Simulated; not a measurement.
# Atoms in LuBi

LuBi, cubic, space group Fm3̄m (No. 225), with a = 6.132 Å. The picture shows the structure after relaxing cell and atoms with PBEsol.

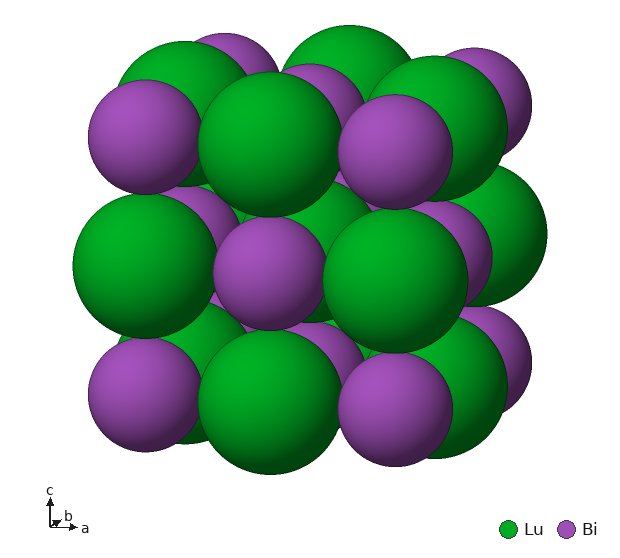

Balls are drawn so that nearest neighbours touch.

Each Lu has six Bi neighbours, 3.07 Å away, at the corners of a regular octahedron. Each Bi has six Lu neighbours, 3.07 Å away, at the corners of a regular octahedron.

With 4 formula units in a cell of 230.6 Å³ the density is 11.06 g/cm³. Whether LuBi takes this structure at room conditions isn't tested here.

Cost of the run (cell relaxation, PBEsol, LuBi, 2 atoms, k-mesh 22×22×22, cutoff 420 eV): 29 s of wall time on 4 threads of Arm Neoverse V2, shared host.
